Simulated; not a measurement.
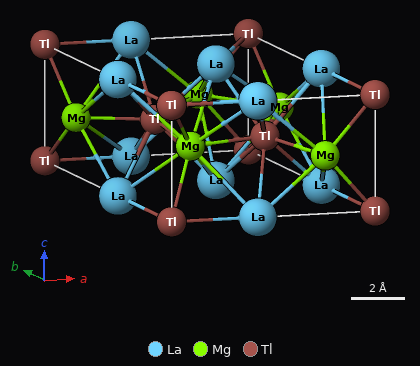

Fig. 1: The input geometry (ball-and-stick view of the cell of the calculation, seen at an oblique angle).

Single-point calculation, with input and output: LaMgTl

The run: single-point calculation of LaMgTl (9 atoms in the cell). Method and program: DFT, PBE, dispersion d4, plane waves, PAW, no spin polarisation.

The structure derives from an entry of the Crystallography Open Database. Figures and captions count atoms from 1; the log counts them from 0 in places.

Input file
```yaml
crystal:
  lattice:
    - [7.902196, 0.0, 0.0]
    - [-3.951098, 6.843506, 0.0]
    - [0.0, 0.0, 4.832952]
  atoms:
    - { symbol: La, position: [0.42374, 0.0, 0.0] }
    - { symbol: La, position: [0.57626, 0.57626, 0.0] }
    - { symbol: La, position: [0.0, 0.42374, 0.0] }
    - { symbol: Mg, position: [0.7552, 0.0, 0.5] }
    - { symbol: Mg, position: [0.2448, 0.2448, 0.5] }
    - { symbol: Mg, position: [0.0, 0.7552, 0.5] }
    - { symbol: Tl, position: [0.0, 0.0, 0.0] }
    - { symbol: Tl, position: [0.6667, 0.3333, 0.5] }
    - { symbol: Tl, position: [0.3333, 0.6667, 0.5] }
  symmetry: { detect: false }
kpoints:
  mp_grid: { grid: [3, 3, 4], shift: [0, 0, 0] }
magnetization:
  spin_polarized: false
scf:
  occupations: { method: fermi_dirac }
hamiltonian:
  pseudopotentials: { kind: paw }
  xc: pbe
  dispersion: d4
basis:
  ecutwfc: 420
output:
  forces: true
  stress: true
  eigenvalues: true
```

Launch command:
```bash
dft run input.yaml --threads 1 --pin off --max-ram 2560MiB --backend cpu --events-out ev --progress --plain --runs-dir out
```

The program's output
```
Engine: dft, x86_64-unknown-linux-gnu
Pseudopotentials: kind: paw
Pseudopotential: La, paw, valence charge 11, recommended cutoff 420 eV (normal), La.paw
Pseudopotential: Mg, paw, valence charge 10, recommended cutoff 420 eV (normal), Mg.paw
Pseudopotential: Tl, paw, valence charge 13, recommended cutoff 420 eV (normal), Tl.paw
Functional definition: PBE
  parameter kappa = 0.804
  parameter beta = 0.06672455060314922
  exchange = pbe_x(kappa = kappa, mu = beta*pi^2/3)
  correlation = pbe_c(beta = beta)
Crystal: 9 atoms, lattice volume = 261.360 Å³
Basis set: ecut = 420 eV, 5111 PW (Γ), exchange–correlation on 108×108×72 points (8 copies of the dense FFT grid, shifted against one another)
Bands: 62, of which v1, the nominal top of the filled ones, is band 51 counted from 1 (50 counted from 0)
Symmetry: 1 space group operations
k-points: 19 of 36 (time reversal used)
Non-local potential: La, projectors of the file, l = 0: 3, l = 1: 2, l = 2: 2, l = 3: 3
Non-local potential: Mg, projectors of the file, l = 0: 3, l = 1: 2, l = 2: 1
Non-local potential: Tl, projectors of the file, l = 0: 2, l = 1: 2, l = 2: 2, l = 3: 1
PAW form: soft (Blöchl's): semilocal exchange-correlation on the pseudo side does not see the compensation charge
PAW one-centre angular grid: La, 590 points (default); XC on 64 Gauss nodes
PAW one-centre angular grid: Mg, 110 points (default); XC on 64 Gauss nodes
PAW one-centre angular grid: Tl, 590 points (default); XC on 64 Gauss nodes
Initial density: superposition of atomic densities (neutral atoms: chi_scale 0, normalization atom), corrected by the library's trained network
Initial wavefunctions: pseudopotential atomic-orbital guess
Functional: x = pbe(κ = 0.804, μ = 0.2195149727645171), c = pbe(β = 0.06672455060314922)
SCF iter   1: F=—  HF=-58859.994657 eV  |F-HF|=—  |Δ(HF+E_count)|=         —  Δρ=1.27e-3  dr2=8.56e-3  ethr=1.77e-3  ⟨swp⟩=10.0  Hψ=5122  notcnv=0
preconditioner: auto → Kerker (q_TF=auto, 2.332 Å⁻¹)  [metal: Δε(μ)=0.096 eV  Ē_g=10.931 eV  σ=0.100 eV  W_gap=0.23  n_scr=56 (ndim 8)  ℏωp=19.5 eV  f_vac=0.000  D(μ)=3.80/eV (n_scr^D=26)]
SCF iter   2: F=—  HF=-58859.998802 eV  |F-HF|=—  |Δ(HF+E_count)|=   4.14e-3  Δρ=8.13e-4  dr2=3.13e-3  ethr=8.39e-6  ⟨swp⟩=2.4  Hψ=2188  notcnv=0
SCF iter   3: F=—  HF=-58859.998748 eV  |F-HF|=—  |Δ(HF+E_count)|=   5.37e-5  Δρ=2.13e-4  dr2=3.98e-4  ethr=3.07e-6  ⟨swp⟩=2.0  Hψ=1510  notcnv=0
SCF iter   4: F=—  HF=-58859.998661 eV  |F-HF|=—  |Δ(HF+E_count)|=   8.68e-5  Δρ=8.79e-5  dr2=6.45e-5  ethr=3.90e-7  ⟨swp⟩=2.0  Hψ=1935  notcnv=0
SCF iter   5: F=—  HF=-58859.998749 eV  |F-HF|=—  |Δ(HF+E_count)|=   8.78e-5  Δρ=4.01e-5  dr2=1.43e-5  ethr=6.33e-8  ⟨swp⟩=2.0  Hψ=1553  notcnv=0
SCF iter   6: F=—  HF=-58859.998747 eV  |F-HF|=—  |Δ(HF+E_count)|=   2.29e-6  Δρ=1.31e-5  dr2=1.61e-6  ethr=1.41e-8  ⟨swp⟩=2.1  Hψ=1459  notcnv=0
SCF iter   7: F=—  HF=-58859.998747 eV  |F-HF|=—  |Δ(HF+E_count)|=   2.51e-7  Δρ=5.35e-6  dr2=2.51e-7  ethr=1.58e-9  ⟨swp⟩=2.3  Hψ=1817  notcnv=0
SCF iter   8: F=-58859.998747 eV  HF=-58859.998747 eV  |F-HF|=3.26e-8  |Δ(HF+E_count)|=   4.94e-8  Δρ=2.02e-6  dr2=4.57e-8  ethr=9.80e-11  ⟨swp⟩=14.5  Hψ=5951  notcnv=0
WARN: dispersion: an atom stands within reach of a switch of its C6 between two reference coordination numbers of its element: through that C6 alone, e_disp changes by 0.025 eV or more while the distances to its neighbours run over a stretch of 0.05 Å that contains this geometry (sites counted from 0 in the run's list of atoms or, in a supercell that it derives, in that cell's: here a list of 9) — site 3 (Mg): coordination number 7.650 (about 7.10 to 8.20 with every neighbour 0.05 Å farther or nearer), switch near 7.813 between the references 1.670 (weight 1.00) and 13.956 (weight 0.00), e_disp changing by some 0.11 eV; site 4 (Mg): coordination number 7.649 (about 7.10 to 8.20 with every neighbour 0.05 Å farther or nearer), switch near 7.813 between the references 1.670 (weight 1.00) and 13.956 (weight 0.00), e_disp changing by some 0.11 eV; site 5 (Mg): coordination number 7.650 (about 7.10 to 8.20 with every neighbour 0.05 Å farther or nearer), switch near 7.813 between the references 1.670 (weight 1.00) and 13.956 (weight 0.00), e_disp changing by some 0.11 eV; some 0.33 eV in sum. This is how the published method behaves, and the energy and the forces stay consistent. Where you compare this geometry's total energy with another's, compare their components.e_disp too, and, where the geometries are yours to choose, keep both on one side of the switch, which a site's coordination number tells: a relaxation that ends in reach of it can search the other side under relax.adjacent_minimum: search, except where no move that the cell, the constraints and the symmetry allow carries the atom there
SCF 1 converged in 8 iterations: F = -58859.998747 eV  dr2 = 4.57e-8
  greatest PAW one-centre occupation: 1.000 electrons in one spin orbital (limit 2), on the Mg atom at site 5 (counted from 0), in its partial waves of l = 0
SCF converged after 8 iterations
Free energy (F): -58859.998747 eV
Harris-Foulkes:  -58859.998747 eV  (|F-HF|=3.26e-8)
Internal energy: -58859.863775 eV  (E = F + TS)
E sigma→0 (E₀):  -58859.931261 eV
Entropy (-TS):   -0.134972 eV (-14.997 meV/atom)
Fermi energy:    9.668987 eV
--- Per-component energies (eV) ---
  E_band       = -1147.701944
  E_kinetic    = 1803.979679
  E_local      = -8781.512259  (includes V_loc(G=0)·N_el)
  E_nonlocal   = 1520.655695
  E_hartree    = 3194.953451
  E_xc         = -1193.354320
  E_vxc        = -977.673805  (∫ρ·V_xc dr)
  E_paw        = -47624.721439  (= ΣΔE_a)
  E_vpaw       = -1103.057725  (= ΣTr[D̂ρ^β])
  E_aug_tail   = 0.000094  (compensation charges beyond the density's cutoff)
  E_ewald      = -7777.431216
  E_disp       = -2.433459  (pairwise vdW)
  E_smearing   = -0.134972  (= −TS)
  E_closure    = -0.000000  (closes the sum)
  Σ components = -58859.998747   (vs F -58859.998747, Δ=0.00e0)
--- Forces (eV/Å), atoms counted from 1 ---
  atom   1  La    -0.02482499     0.00026450     0.00000012
  atom   2  La     0.01219777     0.02112680     0.00000090
  atom   3  La     0.01264529    -0.02136936    -0.00000036
  atom   4  Mg     0.09505498    -0.00046966    -0.00000017
  atom   5  Mg    -0.04714898    -0.08166220    -0.00000021
  atom   6  Mg    -0.04793472     0.08208405    -0.00000002
  atom   7  Tl    -0.00006901    -0.00011499     0.00000009
  atom   8  Tl    -0.00177463     0.00111759    -0.00000007
  atom   9  Tl     0.00185589    -0.00097764     0.00000010
  max |Σ_I F_I| component: 1.60e-6 eV/Å
--- Stress (GPa, compression-positive) ---
       -1.703869       0.000632       0.000000
        0.000632      -1.703172      -0.000000
        0.000000      -0.000000      -1.047667
  P = ⅓ Tr σ = -1.4849 GPa (-14.849 kbar)
--- Band table (eV; the first three rows and the last of 19) ---
  k-point 0: bands = ["-66.3841", "-66.3838", "-66.3837", "-33.1475", "-33.1422", "-33.1421", "-33.1389", "-33.1383", "-33.1382", "-33.1297", "-33.1296", "-33.1277", "-23.4318", "-23.3967", "-23.3964", "-7.3572", "-7.2765", "-7.2763", "-7.1180", "-7.1126", "-7.0758", "-7.0756", "-6.9023", "-6.9021", "-1.8484", "-1.8189", "-1.8189", "-1.7968", "-1.7968", "-1.5529", "-1.5529", "-1.5409", "-1.5409", "-1.5316", "-1.5315", "-1.5220", "-1.4551", "-1.4551", "-1.4428", "1.8144", "2.9485", "3.8582", "6.9004", "6.9008", "7.4000", "7.4004", "8.6401", "9.1613", "9.3003", "9.7423", "9.7425", "10.1774", "10.2125", "10.2126", "10.3037", "10.3040", "10.3305", "10.6390", "10.9094", "10.9095", "10.9945", "11.1532"]
  k-point 1: bands = ["-66.3841", "-66.3838", "-66.3837", "-33.1475", "-33.1422", "-33.1421", "-33.1389", "-33.1383", "-33.1382", "-33.1297", "-33.1296", "-33.1277", "-23.4300", "-23.3956", "-23.3953", "-7.3319", "-7.2745", "-7.2743", "-7.1828", "-7.1073", "-7.1071", "-7.1069", "-6.9050", "-6.9048", "-1.8290", "-1.8290", "-1.8199", "-1.7952", "-1.7952", "-1.5514", "-1.5514", "-1.5379", "-1.5379", "-1.4997", "-1.4974", "-1.4974", "-1.4841", "-1.4841", "-1.4426", "2.2334", "3.1740", "3.5108", "6.9850", "6.9855", "7.0804", "7.9358", "7.9361", "8.3851", "9.0628", "9.0628", "9.2425", "10.3440", "10.3443", "10.4273", "10.5594", "10.5595", "10.6859", "11.0631", "11.0741", "11.0742", "11.1184", "11.1186"]
  k-point 2: bands = ["-66.3841", "-66.3838", "-66.3837", "-33.1475", "-33.1422", "-33.1421", "-33.1390", "-33.1383", "-33.1383", "-33.1297", "-33.1296", "-33.1277", "-23.4283", "-23.3945", "-23.3942", "-7.3062", "-7.2727", "-7.2725", "-7.2448", "-7.1385", "-7.1383", "-7.1023", "-6.9075", "-6.9073", "-1.8390", "-1.8390", "-1.7938", "-1.7938", "-1.7917", "-1.5543", "-1.5542", "-1.5302", "-1.5301", "-1.5174", "-1.5174", "-1.4773", "-1.4574", "-1.4573", "-1.4430", "2.9607", "3.2171", "3.2336", "6.0221", "6.9577", "6.9584", "7.3218", "8.8282", "8.8282", "8.8881", "8.8882", "9.7722", "10.0563", "10.0564", "10.7292", "10.8216", "10.8221", "10.8484", "10.8484", "11.0628", "11.1031", "11.1031", "11.1320"]
  k-point 18: bands = ["-66.3841", "-66.3838", "-66.3837", "-33.1475", "-33.1422", "-33.1421", "-33.1389", "-33.1383", "-33.1382", "-33.1297", "-33.1296", "-33.1277", "-23.4226", "-23.4030", "-23.3954", "-7.3185", "-7.2575", "-7.1775", "-7.1695", "-7.1489", "-7.1217", "-7.1074", "-6.9885", "-6.9183", "-1.8285", "-1.8274", "-1.8182", "-1.7920", "-1.7863", "-1.5597", "-1.5582", "-1.5377", "-1.5270", "-1.5025", "-1.4958", "-1.4941", "-1.4879", "-1.4758", "-1.4485", "2.4924", "3.0807", "3.3603", "6.4155", "6.7654", "7.3215", "8.0691", "8.3943", "8.7656", "8.9275", "9.0112", "9.2612", "9.8580", "10.1897", "10.4796", "10.5626", "10.7218", "10.9396", "10.9718", "11.0497", "11.0978", "11.1098", "11.1619"]
```

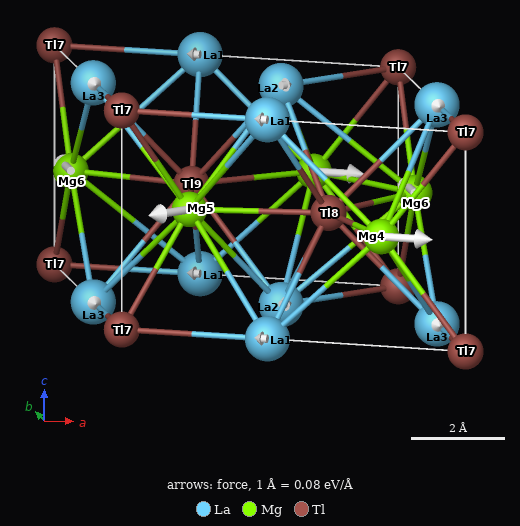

Fig. 2: Forces on the atoms as white arrows (ball-and-stick view of the cell of the calculation, seen slightly off an axis; atoms are numbered from 1 in the order of the input); the smallest are left out. The largest act on all 3 Mg atoms (0.10 eV/Å). The geometry is not a stationary point of this energy.

Summary

```csv
quantity,value
outcome,converged
space group (tolerance 0.01 Å),P-62m (189)
electrons treated,102
free energy,−58859.9987 eV
Fermi energy,9.669 eV
pressure,−1.48 GPa
largest force (length of the vector),0.095 eV/Å
hardware,"1 thread of Intel Xeon (Sapphire Rapids), 16 GiB of memory available, shared host"
wall time,20 s
peak memory,0.64 GiB
```

Remarks

Settings chosen away from the usual ones: crystal.symmetry set to {"detect": false} (from {"tolerance": 0.0003}); hamiltonian.dispersion set to d4. Spin–orbit coupling is left out, which matters for Tl.
